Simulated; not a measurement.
## Geometry relaxation, with input and output: Si4C5 (part 1 of 3)

- system: Si4C5 (slab, 9 atoms in the cell)
- method: DFT PBE, scalar-relativistic, plane waves, PAW, PAW set soft_1, spin-polarised

The structure derives from an entry of the Crystallography Open Database. The input holds or restrains some coordinates. Figures and captions count atoms from 1; the log counts them from 0 in places.

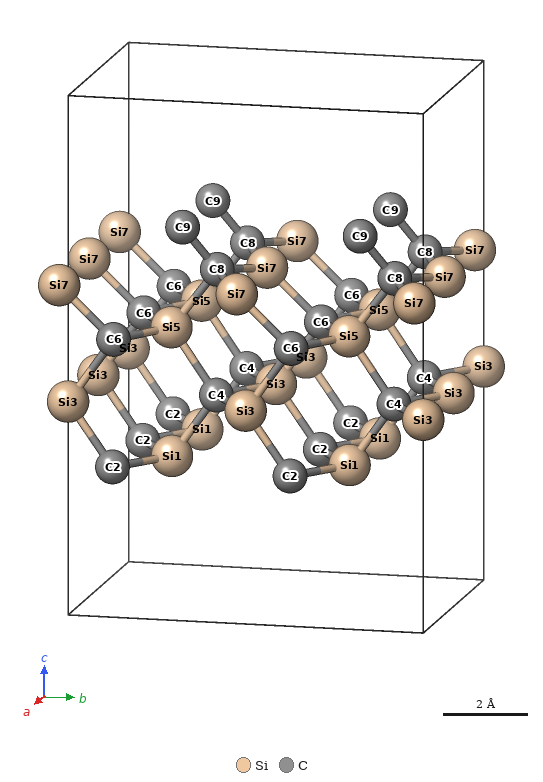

**Figure 1.** The input geometry (ball-and-stick view of the 2 × 2 repeat of the cell, with the vacuum cut short, seen slightly off an axis; atoms are numbered from 1 in the order of the input).

The input
```yaml
crystal:
  lattice:
    - [3.0967389835, 0.0, 0.0]
    - [0.0, 4.3794502696, 0.0]
    - [0.0, 0.0, 20.1332068409]
  atoms:
    - { symbol: Si, position: [0.5, 0.5, 0.1986767449] }
    - { symbol: C, position: [0.0, 0.25, 0.1986767449] }
    - { symbol: Si, position: [0.0, 0.0, 0.2755829975] }
    - { symbol: C, position: [0.5, 0.75, 0.2755829975] }
    - { symbol: Si, position: [0.5, 0.4971399929, 0.3554907356] }
    - { symbol: C, position: [0.0, 0.2559423736, 0.3541649052] }
    - { symbol: Si, position: [0.0, 0.9498903522, 0.4168952508] }
    - { symbol: C, position: [0.5, 0.7547379257, 0.4288043583] }
    - { symbol: C, position: [0.6666666667, 1.588071259, 0.4837901623], spin: 2.0 }
basis:
  ecutwfc: 420
kpoints:
  mp_grid: { grid: [9, 6, 1] }
hamiltonian:
  xc: pbe
  pseudopotentials: { kind: paw, paw: { folder: soft_1 } }
scf:
  occupations: { method: gaussian, width: 0.05 }
output:
  forces: true
  eigenvalues: true
  populations: true
magnetization:
  spin_polarized: true
relax:
  adjacent_minimum: "off"
  f_tol: 0.025
  max_steps: 16
  constraints: [{ sites: [0, 1, 2, 3, 4, 5, 6, 7] }, { sites: [8], fix: xy }]
efield:
  axis: 3
  dipole_correction: true
  ramp_width: 0.04
```

Hardware: 2 threads of AMD EPYC (Zen 5), 32 GiB of memory available, shared host.

Run as:
```bash
dft run input.yaml --threads 2 --pin off --max-ram 6144MiB --backend cpu --events-out ev --progress --plain --runs-dir out
```

What the program printed
```
Engine: dft, x86_64-unknown-linux-gnu
Pseudopotentials: kind: paw
Pseudopotential: Si, paw, valence charge 4, recommended cutoff 420 eV (normal), [file]
Pseudopotential: C, paw, valence charge 4, recommended cutoff 420 eV (normal), [file]
Functional definition: PBE
  parameter kappa = 0.804
  parameter beta = 0.06672455060314922
  exchange = pbe_x(kappa = kappa, mu = beta*pi^2/3)
  correlation = pbe_c(beta = beta)
Crystal: 9 atoms, lattice volume = 273.047 Å³
Basis set: ecut = 420 eV, 5299 PW (Γ), exchange–correlation on 48×60×270 points (8 copies of the dense FFT grid, shifted against one another)
Bands: 28, of which v1, the nominal top of the filled ones, is band 18 counted from 1 (17 counted from 0)
Symmetry: 1 space group operations
k-points: 28 of 54 (time reversal used)
Non-local potential: Si, projectors of the file, l = 0: 2, l = 1: 2, l = 2: 1
Non-local potential: C, projectors of the file, l = 0: 2, l = 1: 2, l = 2: 1
PAW form: soft (Blöchl's): semilocal exchange-correlation on the pseudo side does not see the compensation charge
PAW one-centre angular grid: Si, 110 points (default); XC on 64 Gauss nodes
PAW one-centre angular grid: C, 110 points (default); XC on 64 Gauss nodes
Initial density: superposition of atomic densities (neutral atoms: chi_scale 0, normalization atom)
Starting moments: Σ|m| = 2 μB on 1 of 9 sites
Initial wavefunctions: pseudopotential atomic-orbital guess
Functional: x = pbe(κ = 0.804, μ = 0.2195149727645171), c = pbe(β = 0.06672455060314922)
SCF iter   1: F=—  HF=-3797.630044 eV  |F-HF|=—  |Δ(HF+E_count)|=         —  Δρ=4.59e-2 (↑4.26e-2 ↓4.59e-2)  dr2=3.00e1  dr2_m=1.74e-1  M=1.852 μB ∫|m|=1.889 μB  β_m=0.30  ethr=3.10e-3  p=-0.000 e·Å  D=-3.08e-7 V/Å  ΔV_dip=0.00 eV  dr2_dipole=4.11e-1  V_vac-E_F(+/−)=7.43/7.43 eV  ⟨swp⟩=10.0  Hψ=11689  notcnv=0  defer=44
efield: sawtooth ramp at fractional position 0.8212 (placed from the atoms, in the widest stretch of the axis that holds none; the zero of the levels goes with the place), width 0.0400; the density the first Hamiltonian is built on has a dipole p = -0.000 e·Å; the dipole correction subtracts the counter field D = -3.08e-7 V/Å, which shifts the + side's vacuum level by +0.00 eV against the − side's; the planar-averaged density in the ramp window peaks in size at 2.2e-7 e/Å³
preconditioner: auto → LDOS  [metal: Δε(μ)=0.027 eV  Ē_g=11.770 eV  σ=0.050 eV  W_gap=0.29  n_scr=30 (ndim 8)  ℏωp=13.5 eV  f_vac=0.539  D(μ)=1.84/eV (n_scr^D=6)]
spin=Collinear: LDOS preconditioning applied to the charge; magnetization (m = ρ↑ − ρ↓) channel mixes plain (no charge-response kernel on spin).
SCF iter   2: F=—  HF=-3790.776328 eV  |F-HF|=—  |Δ(HF+E_count)|=    6.85e0  Δρ=2.30e-2 (↑2.26e-2 ↓2.30e-2)  dr2=1.37e1  dr2_m=3.22e-1  M=0.980 μB ∫|m|=1.105 μB  β_m=0.30  ethr=3.10e-3  p=-0.197 e·Å  D=-1.31e-1 V/Å  ΔV_dip=2.63 eV  dr2_dipole=4.59e0  V_vac-E_F(+/−)=7.38/4.74 eV  ⟨swp⟩=5.4  Hψ=4541  notcnv=0  defer=274  κ⁻¹=1.0e0(r=1)
SCF iter   3: F=—  HF=-3790.395529 eV  |F-HF|=—  |Δ(HF+E_count)|=   3.81e-1  Δρ=1.84e-2 (↑1.60e-2 ↓1.84e-2)  dr2=4.22e0  dr2_m=9.42e-2  M=1.329 μB ∫|m|=1.383 μB  β_m=0.30  ethr=3.10e-3  p=-0.111 e·Å  D=-7.35e-2 V/Å  ΔV_dip=1.48 eV  dr2_dipole=1.17e-1  V_vac-E_F(+/−)=6.85/5.36 eV  ⟨swp⟩=3.8  Hψ=2781  notcnv=0  defer=268  κ⁻¹=6.7e-2(r=2)
SCF iter   4: F=—  HF=-3789.460682 eV  |F-HF|=—  |Δ(HF+E_count)|=   9.35e-1  Δρ=8.83e-3 (↑8.83e-3 ↓7.70e-3)  dr2=1.14e0  dr2_m=9.50e-2  M=1.082 μB ∫|m|=1.179 μB  β_m=0.30  ethr=3.10e-3  p=-0.131 e·Å  D=-8.68e-2 V/Å  ΔV_dip=1.75 eV  dr2_dipole=4.57e-1  V_vac-E_F(+/−)=6.50/4.75 eV  ⟨swp⟩=3.4  Hψ=3438  notcnv=0  defer=243  κ⁻¹=2.4e-3(r=3)
SCF iter   5: F=—  HF=-3789.498288 eV  |F-HF|=—  |Δ(HF+E_count)|=   3.76e-2  Δρ=5.86e-3 (↑5.86e-3 ↓5.73e-3)  dr2=3.73e-1  dr2_m=4.87e-2  M=1.123 μB ∫|m|=1.177 μB  β_m=0.30  ethr=3.10e-3  p=-0.079 e·Å  D=-5.20e-2 V/Å  ΔV_dip=1.05 eV  dr2_dipole=6.85e-2  V_vac-E_F(+/−)=6.15/5.11 eV  ⟨swp⟩=2.2  Hψ=1757  notcnv=0  defer=245  κ⁻¹=1.0e-3(r=4)
SCF iter   6: F=—  HF=-3789.489619 eV  |F-HF|=—  |Δ(HF+E_count)|=   8.67e-3  Δρ=4.01e-3 (↑4.01e-3 ↓3.83e-3)  dr2=1.45e-1  dr2_m=3.10e-2  M=1.108 μB ∫|m|=1.161 μB  β_m=0.30  ethr=1.04e-3  p=-0.090 e·Å  D=-5.94e-2 V/Å  ΔV_dip=1.20 eV  dr2_dipole=4.63e-2  V_vac-E_F(+/−)=6.13/4.94 eV  ⟨swp⟩=2.4  Hψ=2191  notcnv=0  defer=247  κ⁻¹=7.0e-4(r=5)
SCF iter   7: F=—  HF=-3789.498842 eV  |F-HF|=—  |Δ(HF+E_count)|=   9.22e-3  Δρ=3.18e-3 (↑3.18e-3 ↓2.97e-3)  dr2=4.48e-2  dr2_m=2.09e-2  M=1.086 μB ∫|m|=1.137 μB  β_m=0.30  ethr=4.04e-4  p=-0.097 e·Å  D=-6.44e-2 V/Å  ΔV_dip=1.30 eV  dr2_dipole=1.00e-2  V_vac-E_F(+/−)=6.17/4.87 eV  ⟨swp⟩=1.4  Hψ=1460  notcnv=0  defer=252  κ⁻¹=3.1e-5(r=6)
SCF iter   8: F=—  HF=-3789.508796 eV  |F-HF|=—  |Δ(HF+E_count)|=   9.95e-3  Δρ=2.56e-3 (↑2.56e-3 ↓2.34e-3)  dr2=5.79e-3  dr2_m=1.44e-2  M=1.059 μB ∫|m|=1.109 μB  β_m=1.20  ethr=1.24e-4  p=-0.101 e·Å  D=-6.70e-2 V/Å  ΔV_dip=1.35 eV  dr2_dipole=5.57e-5  V_vac-E_F(+/−)=6.16/4.82 eV  ⟨swp⟩=2.5  Hψ=2114  notcnv=0  defer=252
Mixer restart at iter 8: flushing history
spin-set hold released at iteration 8 (site moments contracting): the magnetisation degrees of freedom join the quasi-Newton model from the next iteration; the mixer history was flushed
SCF iter   9: F=—  HF=-3789.529760 eV  |F-HF|=—  |Δ(HF+E_count)|=   2.10e-2  Δρ=1.81e-3 (↑1.81e-3 ↓9.85e-4)  dr2=1.52e-2  dr2_m=4.07e-3  M=0.934 μB ∫|m|=0.985 μB  β_m=0.44  ethr=1.61e-5  p=-0.101 e·Å  D=-6.69e-2 V/Å  ΔV_dip=1.35 eV  dr2_dipole=2.52e-3  V_vac-E_F(+/−)=6.15/4.80 eV  ⟨swp⟩=2.6  Hψ=2898  notcnv=0  defer=252
density mixer auto → msr1: a metal under ldos (density of states about μ 1.01 of a free-electron gas's, 30 screened modes)
SCF iter  10: F=—  HF=-3789.532676 eV  |F-HF|=—  |Δ(HF+E_count)|=   2.92e-3  Δρ=1.66e-3 (↑1.66e-3 ↓8.52e-4)  dr2=1.38e-2  dr2_m=3.45e-3  M=0.910 μB ∫|m|=0.960 μB  β_m=0.72  ethr=1.61e-5  p=-0.100 e·Å  D=-6.64e-2 V/Å  ΔV_dip=1.34 eV  dr2_dipole=3.23e-3  V_vac-E_F(+/−)=6.13/4.80 eV  ⟨swp⟩=1.1  Hψ=1775  notcnv=0  defer=251
SCF iter  11: F=—  HF=-3789.539742 eV  |F-HF|=—  |Δ(HF+E_count)|=   7.07e-3  Δρ=1.20e-3 (↑1.20e-3 ↓6.00e-4)  dr2=8.76e-3  dr2_m=1.82e-3  M=0.835 μB ∫|m|=0.880 μB  β_m=0.86  ethr=1.61e-5  p=-0.097 e·Å  D=-6.41e-2 V/Å  ΔV_dip=1.29 eV  dr2_dipole=3.03e-3  V_vac-E_F(+/−)=6.09/4.80 eV  ⟨swp⟩=2.1  Hψ=2498  notcnv=0  defer=251
SCF iter  12: F=—  HF=-3789.547041 eV  |F-HF|=—  |Δ(HF+E_count)|=   7.30e-3  Δρ=7.20e-4 (↑7.20e-4 ↓3.97e-4)  dr2=2.42e-2  dr2_m=2.80e-4  M=0.758 μB ∫|m|=0.798 μB  β_m=0.85  ethr=1.61e-5  p=-0.091 e·Å  D=-6.05e-2 V/Å  ΔV_dip=1.22 eV  dr2_dipole=1.11e-2  V_vac-E_F(+/−)=6.04/4.82 eV  ⟨swp⟩=3.2  Hψ=3140  notcnv=0  defer=250  recentre
SCF iter  13: F=—  HF=-3789.546961 eV  |F-HF|=—  |Δ(HF+E_count)|=   8.02e-5  Δρ=6.56e-4 (↑6.56e-4 ↓3.79e-4)  dr2=2.01e-2  dr2_m=2.40e-4  M=0.756 μB ∫|m|=0.797 μB  β_m=0.86  ethr=1.61e-5  p=-0.091 e·Å  D=-6.01e-2 V/Å  ΔV_dip=1.21 eV  dr2_dipole=9.28e-3  V_vac-E_F(+/−)=6.04/4.83 eV  ⟨swp⟩=1.0  Hψ=1555  notcnv=0  defer=250
SCF iter  14: F=—  HF=-3789.546393 eV  |F-HF|=—  |Δ(HF+E_count)|=   5.68e-4  Δρ=2.84e-4 (↑2.43e-4 ↓2.84e-4)  dr2=1.19e-3  dr2_m=9.15e-5  M=0.731 μB ∫|m|=0.797 μB  β_m=0.82  ethr=1.61e-5  p=-0.086 e·Å  D=-5.71e-2 V/Å  ΔV_dip=1.15 eV  dr2_dipole=3.02e-4  V_vac-E_F(+/−)=6.03/4.88 eV  ⟨swp⟩=2.5  Hψ=2111  notcnv=0  defer=250
SCF iter  15: F=—  HF=-3789.546722 eV  |F-HF|=—  |Δ(HF+E_count)|=   3.29e-4  Δρ=1.61e-4 (↑1.61e-4 ↓1.02e-4)  dr2=2.77e-4  dr2_m=3.29e-5  M=0.744 μB ∫|m|=0.807 μB  β_m=0.79  ethr=3.30e-6  p=-0.086 e·Å  D=-5.73e-2 V/Å  ΔV_dip=1.15 eV  dr2_dipole=6.68e-5  V_vac-E_F(+/−)=6.03/4.88 eV  ⟨swp⟩=2.3  Hψ=2350  notcnv=0  defer=247
SCF iter  16: F=—  HF=-3789.546764 eV  |F-HF|=—  |Δ(HF+E_count)|=   4.16e-5  Δρ=1.15e-4 (↑1.15e-4 ↓5.41e-5)  dr2=1.11e-4  dr2_m=1.64e-5  M=0.748 μB ∫|m|=0.809 μB  β_m=0.90  ethr=7.69e-7  p=-0.087 e·Å  D=-5.74e-2 V/Å  ΔV_dip=1.16 eV  dr2_dipole=4.40e-5  V_vac-E_F(+/−)=6.03/4.87 eV  ⟨swp⟩=2.6  Hψ=2396  notcnv=0  defer=247
SCF iter  17: F=—  HF=-3789.546798 eV  |F-HF|=—  |Δ(HF+E_count)|=   3.37e-5  Δρ=5.01e-5 (↑5.01e-5 ↓3.58e-5)  dr2=1.10e-5  dr2_m=3.78e-6  M=0.755 μB ∫|m|=0.813 μB  β_m=0.95  ethr=4.34e-8  p=-0.087 e·Å  D=-5.78e-2 V/Å  ΔV_dip=1.16 eV  dr2_dipole=2.89e-6  V_vac-E_F(+/−)=6.03/4.87 eV  ⟨swp⟩=17.8  Hψ=13136  notcnv=0
SCF iter  18: F=—  HF=-3789.546811 eV  |F-HF|=—  |Δ(HF+E_count)|=   1.32e-5  Δρ=2.85e-5 (↑2.85e-5 ↓2.41e-5)  dr2=4.66e-6  dr2_m=1.11e-6  M=0.755 μB ∫|m|=0.815 μB  β_m=0.93  ethr=3.04e-8  p=-0.087 e·Å  D=-5.78e-2 V/Å  ΔV_dip=1.16 eV  dr2_dipole=4.35e-8  V_vac-E_F(+/−)=6.03/4.87 eV  ⟨swp⟩=8.6  Hψ=7683  notcnv=0
SCF iter  19: F=—  HF=-3789.546816 eV  |F-HF|=—  |Δ(HF+E_count)|=   4.95e-6  Δρ=1.27e-5 (↑1.27e-5 ↓1.25e-5)  dr2=1.98e-6  dr2_m=1.73e-7  M=0.754 μB ∫|m|=0.815 μB  β_m=0.86  ethr=1.29e-8  p=-0.087 e·Å  D=-5.78e-2 V/Å  ΔV_dip=1.16 eV  dr2_dipole=6.41e-9  V_vac-E_F(+/−)=6.03/4.87 eV  ⟨swp⟩=8.2  Hψ=7255  notcnv=0
SCF iter  20: F=-3789.546816 eV  HF=-3789.546817 eV  |F-HF|=4.64e-8  |Δ(HF+E_count)|=   7.61e-7  Δρ=6.27e-6 (↑3.01e-6 ↓6.27e-6)  dr2=3.17e-7  dr2_m=3.11e-8  M=0.754 μB ∫|m|=0.815 μB  ethr=5.50e-9  p=-0.087 e·Å  D=-5.77e-2 V/Å  ΔV_dip=1.16 eV  dr2_dipole=8.47e-9  V_vac-E_F(+/−)=6.03/4.87 eV  ⟨swp⟩=7.4  Hψ=6436  notcnv=0
SCF 1 converged in 20 iterations: F = -3789.546816 eV  dr2 = 3.17e-7
  greatest PAW one-centre occupation: 0.739 electrons in one spin orbital (limit 2), on the C atom at site 8 (counted from 0), in its partial waves of l = 0
relax step   1: F+E_penalty+E_count = -3789.54681647 eV  Δ(F+E_penalty+E_count) = +0.000e0 eV  max|allowed force component| = 5.693e-2 eV/Å  Δτ_max = 0.0000 Å  (20 SCF iters, dr2 threshold 1.56e-5 eV, accepted)
Initial density: handed on by an earlier stage of this run
Starting moments: Σ|m| = 2 μB on 1 of 9 sites; this step starts from the density that it was given
Initial wavefunctions: those handed on with the density
iter 1 solved again at ethr=2.07e-7 eV; its pass at ethr=3.10e-3 eV (dr2=7.46e-5 eV) is discarded
```
